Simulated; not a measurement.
# Run report: C3H5F3O, molecular dynamics (part 1 of 2)

- system: C3H5F3O, SMILES FCCOC(F)F
- method: RKS BLYP-d3bj/def2-SVP

The geometry comes from this level: PBE0-D4/def2-TZVP. Figures and captions count atoms from 1; the log counts them from 0 in places.

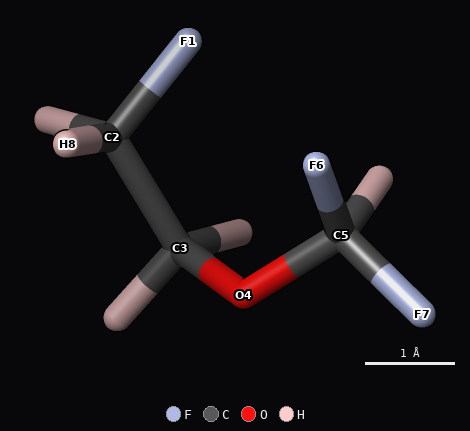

The structure as given in the input (stick view, seen at a tilt; atoms are numbered from 1 in the order of the input). Bond lengths as drawn: C–C 1.50 Å, C–F 1.34 to 1.38 Å, C–H 1.09 to 1.10 Å and C–O 1.36 to 1.42 Å.

### Input file
```yaml
crystal:
  periodic: [false, false, false]
  atoms:
    - {symbol: F, position_ang: [-1.485382, 0.483526, 1.041195]}
    - {symbol: C, position_ang: [-0.204464, 0.174008, 1.458602]}
    - {symbol: C, position_ang: [0.469327, -0.725438, 0.458586]}
    - {symbol: O, position_ang: [0.915746, -0.067826, -0.712852]}
    - {symbol: C, position_ang: [-0.036395, 0.345995, -1.584452]}
    - {symbol: F, position_ang: [-0.300086, 1.660939, -1.412655]}
    - {symbol: F, position_ang: [0.458696, 0.213138, -2.825879]}
    - {symbol: H, position_ang: [0.349618, 1.108235, 1.580173]}
    - {symbol: H, position_ang: [-0.279486, -0.339492, 2.422300]}
    - {symbol: H, position_ang: [1.369269, -1.146940, 0.910038]}
    - {symbol: H, position_ang: [-0.202665, -1.552852, 0.199407]}
    - {symbol: H, position_ang: [-0.977278, -0.208392, -1.500663]}
basis:
  gaussian: {orbitals: def2-SVP}
hamiltonian: {xc: {name: BLYP}, dispersion: d3bj}
md: {timestep: 0.5 fs, n_steps: 20, ensemble: nve, temperature: 700, initial_velocities: maxwell_boltzmann, seed: 707}
```

Hardware: 4 threads of Arm Neoverse V1, 23 GiB of memory available, shared host.

Command:
```bash
dft run in.yaml --threads 4 --pin off --events-out ev --progress --plain --max-ram 11315MiB
```

### What the program printed
```
Functional definition: BLYP
  name "BLYP"
  cite "Becke, Phys. Rev. A 38, 3098 (1988) doi:10.1103/PhysRevA.38.3098"
  cite "Lee, Yang & Parr, Phys. Rev. B 37, 785 (1988) doi:10.1103/PhysRevB.37.785"
  parameter beta = 0.0042
  parameter a = 0.04918
  parameter b = 0.132
  parameter c = 0.2533
  parameter d = 0.349
  exchange = b88_x(beta = beta)
  correlation = lyp_c(a = a, b = b, c = c, d = d)
1351 factors; their error is unknown
mean field evaluation 1: about -13370.4180 eV, gradient 5.7e1 eV
mean field evaluation 2: about -13363.3961 eV, gradient 8.4e1 eV
mean field evaluation 4: about -13376.8836 eV, gradient 4.9e0 eV
mean field evaluation 8: about -13376.9210 eV, gradient 1.4e-1 eV
mean field evaluation 16: about -13376.8388 eV, gradient 4.7e-4 eV
mean field -13376.83881057 eV, -491.5897591414 hartree, gradient 5.3e-5 eV, S^2 0.000000; 0 other end points of the search recorded, 0 dependent functions left out
the calculation of the forces begins
reference -13376.83907554 eV, -491.5897688788 hartree; 29, 29 occupied and 94, 94 virtual orbitals, 1351 factors
md step     0: t =     0.00 fs  T =   700.0 K  F+E_penalty+E_count = -13377.26796844 eV  E_kin = 0.904820 eV  conserved = -13376.36314845 eV  (29 SCF iters)
these checks for a lower state are left out or cut short: starts, cluster_reference, orbital_swaps, neighbouring_geometries, increment
1351 factors; their error is unknown
mean field -13376.85203711 eV, -491.5902452079 hartree, gradient 2.0e-5 eV, S^2 0.000000; 0 other end points of the search recorded, 0 dependent functions left out
[... from here on the field's lines of each further geometry are left out, up to the last ...]
md step     1: t =     0.50 fs  T =   709.1 K  F+E_penalty+E_count = -13377.27997770 eV  E_kin = 0.916581 eV  conserved = -13376.36339682 eV  (31 SCF iters)
md step     2: t =     1.00 fs  T =   700.7 K  F+E_penalty+E_count = -13377.26904492 eV  E_kin = 0.905672 eV  conserved = -13376.36337259 eV  (31 SCF iters)
md step     3: t =     1.50 fs  T =   674.8 K  F+E_penalty+E_count = -13377.23541125 eV  E_kin = 0.872307 eV  conserved = -13376.36310390 eV  (32 SCF iters)
md step     4: t =     2.00 fs  T =   634.8 K  F+E_penalty+E_count = -13377.18319996 eV  E_kin = 0.820531 eV  conserved = -13376.36266864 eV  (31 SCF iters)
md step     5: t =     2.50 fs  T =   585.7 K  F+E_penalty+E_count = -13377.11922204 eV  E_kin = 0.757060 eV  conserved = -13376.36216234 eV  (31 SCF iters)
md step     6: t =     3.00 fs  T =   533.7 K  F+E_penalty+E_count = -13377.05147938 eV  E_kin = 0.689805 eV  conserved = -13376.36167391 eV  (31 SCF iters)
md step     7: t =     3.50 fs  T =   484.6 K  F+E_penalty+E_count = -13376.98772801 eV  E_kin = 0.626450 eV  conserved = -13376.36127768 eV  (31 SCF iters)
md step     8: t =     4.00 fs  T =   443.5 K  F+E_penalty+E_count = -13376.93426339 eV  E_kin = 0.573233 eV  conserved = -13376.36103010 eV  (32 SCF iters)
md step     9: t =     4.50 fs  T =   413.1 K  F+E_penalty+E_count = -13376.89500134 eV  E_kin = 0.534034 eV  conserved = -13376.36096726 eV  (32 SCF iters)
md step    10: t =     5.00 fs  T =   394.4 K  F+E_penalty+E_count = -13376.87090966 eV  E_kin = 0.509810 eV  conserved = -13376.36109986 eV  (33 SCF iters)
md step    11: t =     5.50 fs  T =   385.6 K  F+E_penalty+E_count = -13376.85987534 eV  E_kin = 0.498471 eV  conserved = -13376.36140472 eV  (33 SCF iters)
md step    12: t =     6.00 fs  T =   383.2 K  F+E_penalty+E_count = -13376.85712941 eV  E_kin = 0.495313 eV  conserved = -13376.36181689 eV  (33 SCF iters)
md step    13: t =     6.50 fs  T =   382.3 K  F+E_penalty+E_count = -13376.85634427 eV  E_kin = 0.494119 eV  conserved = -13376.36222521 eV  (33 SCF iters)
md step    14: t =     7.00 fs  T =   378.3 K  F+E_penalty+E_count = -13376.85142005 eV  E_kin = 0.488933 eV  conserved = -13376.36248723 eV  (32 SCF iters)
md step    15: t =     7.50 fs  T =   368.4 K  F+E_penalty+E_count = -13376.83869232 eV  E_kin = 0.476220 eV  conserved = -13376.36247275 eV  (33 SCF iters)
md step    16: t =     8.00 fs  T =   353.3 K  F+E_penalty+E_count = -13376.81885638 eV  E_kin = 0.456721 eV  conserved = -13376.36213524 eV  (34 SCF iters)
md step    17: t =     8.50 fs  T =   337.3 K  F+E_penalty+E_count = -13376.79752896 eV  E_kin = 0.435951 eV  conserved = -13376.36157776 eV  (33 SCF iters)
md step    18: t =     9.00 fs  T =   326.9 K  F+E_penalty+E_count = -13376.78353568 eV  E_kin = 0.422488 eV  conserved = -13376.36104745 eV  (31 SCF iters)
md step    19: t =     9.50 fs  T =   328.2 K  F+E_penalty+E_count = -13376.78510146 eV  E_kin = 0.424280 eV  conserved = -13376.36082145 eV  (33 SCF iters)
the calculation of the forces begins
reference -13376.38935513 eV, -491.5732419586 hartree; 29, 29 occupied and 94, 94 virtual orbitals, 1351 factors
1351 factors; their error is unknown
mean field evaluation 192: about -13376.4730 eV, gradient 4.2e-2 eV
mean field -13376.38908759 eV, -491.5732321269 hartree, gradient 1.7e-5 eV, S^2 0.000000; 1 other end points of the search recorded, 0 dependent functions left out
the calculation of the forces begins
reference -13376.38935513 eV, -491.5732419586 hartree; 29, 29 occupied and 94, 94 virtual orbitals, 1351 factors
md step    20: t =    10.00 fs  T =   344.0 K  F+E_penalty+E_count = -13376.80568413 eV  E_kin = 0.444644 eV  conserved = -13376.36104061 eV  (31 SCF iters)
```

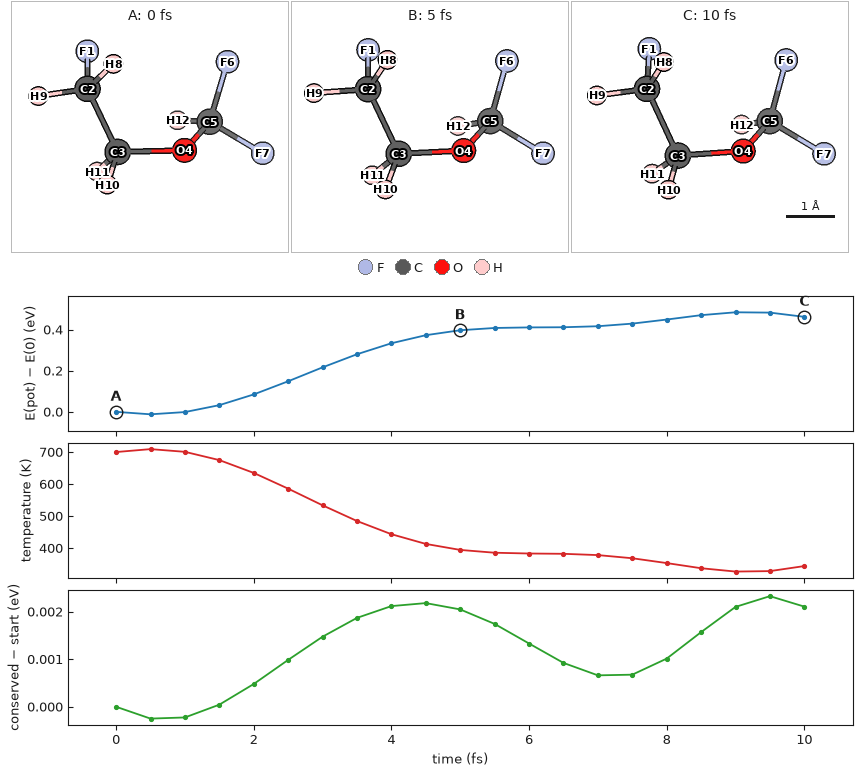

Frames of the molecular dynamics (ball-and-stick, seen at a tilt) above the curves, on which the letters mark them. The trajectory kept here has 21 frames over 10 fs. The temperature starts at 700 K, ranges from 327 to 709 K and averages 362 K over the second half. The potential energy ends 0.462 eV above its first value. The conserved quantity stays within 0.0026 eV. After an unweighted best fit of the last frame on the first, the root-mean-square displacement is 0.13 Å, and H8 has moved furthest (0.25 Å).

```
Total energy: -13376.80595166 eV, -491.5885515989 hartree
Atom 0 at    -1.498127     0.541339     1.016431 Å, force     1.873588    -0.052966     0.150529 eV/Å
Atom 1 at    -0.136826     0.192790     1.516219 Å, force    -1.853028    -0.981438    -1.678446 eV/Å
Atom 2 at     0.537824    -0.778738     0.453500 Å, force    -1.428485     1.887020     1.214594 eV/Å
Atom 3 at     0.866124    -0.113707    -0.727933 Å, force    -0.033456     0.102253    -0.605627 eV/Å
Atom 4 at    -0.119809     0.324926    -1.634678 Å, force     3.168216     1.064208     0.924006 eV/Å
Atom 5 at    -0.357993     1.664944    -1.401011 Å, force    -0.471715    -0.636593    -0.125466 eV/Å
Atom 6 at     0.537384     0.240262    -2.808196 Å, force    -0.331335     0.128956    -1.021504 eV/Å
Atom 7 at     0.390268     1.096216     1.844189 Å, force     0.277731     0.362118    -0.448520 eV/Å
Atom 8 at    -0.412068    -0.394194     2.366402 Å, force     0.162744    -0.768708     1.340545 eV/Å
Atom 9 at     1.432993    -1.228811     0.859609 Å, force     0.963211    -0.071348     0.370172 eV/Å
Atom 10 at    -0.152034    -1.615512     0.321429 Å, force    -0.649191    -0.416427    -0.313779 eV/Å
Atom 11 at    -0.991767    -0.282900    -1.654473 Å, force    -1.678279    -0.617077     0.193495 eV/Å
Dipole moment:     0.064813    -0.461131     0.442890 e Å
```

### Trajectory as extended XYZ (Å, eV, eV/Å), 21 frames, from step=0 to step=20
```
12
Properties=species:S:1:pos:R:3:forces:R:3 step=0 time_fs=0.0 energy=-13377.26797 temperature=700.0
F    -1.4854    0.4835    1.0412   -0.6724   0.1745  -0.2651
C    -0.2045    0.1740    1.4586   -0.1546  -0.0271  -0.0126
C     0.4693   -0.7254    0.4586    0.1879   0.0322   0.0592
O     0.9157   -0.0678   -0.7129    0.7060  -0.0548   0.1199
C    -0.0364    0.3460   -1.5845   -0.1138  -0.0465  -0.1404
F    -0.3001    1.6609   -1.4127   -0.2588   0.9806   0.2274
F     0.4587    0.2131   -2.8259    0.3300  -0.1770  -0.9267
H     0.3496    1.1082    1.5802    0.4011   0.4601   0.0925
H    -0.2795   -0.3395    2.4223    0.0471  -0.2773   0.5581
H     1.3693   -1.1469    0.9100    0.4437  -0.2643   0.2560
H    -0.2027   -1.5529    0.1994   -0.3550  -0.4436  -0.0621
H    -0.9773   -0.2084   -1.5007   -0.5611  -0.3569   0.0937
12
Properties=species:S:1:pos:R:3:forces:R:3 step=1 time_fs=0.5 energy=-13377.27998 temperature=709.1
F    -1.4866    0.4861    1.0404   -0.4593   0.1879  -0.2966
C    -0.1979    0.1762    1.4602   -0.5412  -0.2709   0.1534
C     0.4729   -0.7270    0.4556    0.2605  -0.1668   0.3595
O     0.9125   -0.0703   -0.7131    0.6999  -0.0221   0.0394
C    -0.0398    0.3469   -1.5880   -0.4273  -0.3822   0.0090
F    -0.3024    1.6607   -1.4122   -0.2973   0.9010   0.2193
F     0.4622    0.2145   -2.8234    0.3657  -0.1407  -1.0331
H     0.3471    1.1113    1.6008    0.4488   0.4724   0.0505
H    -0.3043   -0.3441    2.4248    0.1957  -0.2005   0.3601
H     1.3753   -1.1611    0.9134    0.2334  -0.0843   0.1052
H    -0.1986   -1.5658    0.2087   -0.2948  -0.2643  -0.0651
H    -0.9862   -0.2291   -1.5131   -0.1841  -0.0295   0.0985
12
Properties=species:S:1:pos:R:3:forces:R:3 step=2 time_fs=1.0 energy=-13377.26904 temperature=700.7
F    -1.4880    0.4888    1.0395   -0.2536   0.2026  -0.3255
C    -0.1914    0.1784    1.4617   -0.8925  -0.4808   0.3579
C     0.4765   -0.7286    0.4526    0.3140  -0.3928   0.6561
O     0.9093   -0.0727   -0.7133    0.6885   0.0093  -0.0440
C    -0.0433    0.3477   -1.5916   -0.7077  -0.7036   0.1464
F    -0.3048    1.6606   -1.4117   -0.3331   0.8175   0.2086
F     0.4658    0.2158   -2.8210    0.3954  -0.1044  -1.1299
H     0.3457    1.1155    1.6215    0.4610   0.4300   0.0018
H    -0.3287   -0.3492    2.4282    0.3535  -0.1014   0.1313
H     1.3818   -1.1754    0.9171    0.0228   0.0979  -0.0467
H    -0.1952   -1.5794    0.2179   -0.2154  -0.0630  -0.0652
H    -0.9956   -0.2499   -1.5253    0.1672   0.2887   0.1092
12
Properties=species:S:1:pos:R:3:forces:R:3 step=3 time_fs=1.5 energy=-13377.23541 temperature=674.8
F    -1.4893    0.4915    1.0386   -0.0564   0.2173  -0.3507
C    -0.1852    0.1804    1.4634   -1.2035  -0.6430   0.5769
C     0.4802   -0.7302    0.4498    0.3396  -0.6208   0.9398
O     0.9063   -0.0752   -0.7135    0.6724   0.0393  -0.1291
C    -0.0469    0.3484   -1.5951   -0.9294  -0.9904   0.2707
F    -0.3073    1.6605   -1.4113   -0.3662   0.7313   0.1957
F     0.4694    0.2171   -2.8188    0.4182  -0.0691  -1.2163
H     0.3454    1.1207    1.6423    0.4392   0.3345  -0.0563
H    -0.3523   -0.3546    2.4319    0.5156   0.0066  -0.1021
H     1.3885   -1.1895    0.9206   -0.1686   0.2710  -0.1886
H    -0.1924   -1.5932    0.2270   -0.1277   0.1453  -0.0660
H    -1.0046   -0.2699   -1.5372    0.4668   0.5781   0.1259
12
Properties=species:S:1:pos:R:3:forces:R:3 step=4 time_fs=2.0 energy=-13377.18320 temperature=634.8
F    -1.4907    0.4942    1.0376    0.1311   0.2309  -0.3713
C    -0.1791    0.1823    1.4652   -1.4715  -0.7524   0.7889
C     0.4839   -0.7320    0.4472    0.3337  -0.8288   1.2032
O     0.9033   -0.0776   -0.7137    0.6524   0.0680  -0.2142
C    -0.0507    0.3488   -1.5986   -1.0798  -1.2300   0.3821
F    -0.3098    1.6606   -1.4107   -0.3964   0.6430   0.1807
F     0.4730    0.2184   -2.8167    0.4337  -0.0353  -1.2922
H     0.3461    1.1267    1.6629    0.3889   0.1945  -0.1246
H    -0.3746   -0.3599    2.4353    0.6752   0.1115  -0.3179
H     1.3947   -1.2029    0.9237   -0.3273   0.4262  -0.3121
H    -0.1898   -1.6066    0.2358   -0.0420   0.3461  -0.0703
H    -1.0125   -0.2886   -1.5488    0.7020   0.8263   0.1476
12
Properties=species:S:1:pos:R:3:forces:R:3 step=5 time_fs=2.5 energy=-13377.11922 temperature=585.7
F    -1.4920    0.4969    1.0366    0.3082   0.2427  -0.3868
C    -0.1734    0.1841    1.4671   -1.6963  -0.8125   0.9763
C     0.4877   -0.7339    0.4448    0.2966  -0.9993   1.4409
O     0.9005   -0.0801   -0.7139    0.6290   0.0949  -0.2978
C    -0.0548    0.3491   -1.6020   -1.1557  -1.4158   0.4815
F    -0.3123    1.6607   -1.4102   -0.4239   0.5532   0.1640
F     0.4767    0.2196   -2.8148    0.4417  -0.0035  -1.3573
H     0.3478    1.1332    1.6832    0.3181   0.0241  -0.2023
H    -0.3953   -0.3650    2.4380    0.8250   0.2042  -0.4997
H     1.4001   -1.2153    0.9261   -0.4450   0.5575  -0.4120
H    -0.1873   -1.6192    0.2445    0.0336   0.5272  -0.0796
H    -1.0187   -0.3054   -1.5601    0.8687   1.0272   0.1726
```

Time and hardware: the run behind this (12 atoms in its input) took 33 s (wall time) on 4 threads of Arm Neoverse V1. The machine was shared, so the time is rough. The program was a development build.
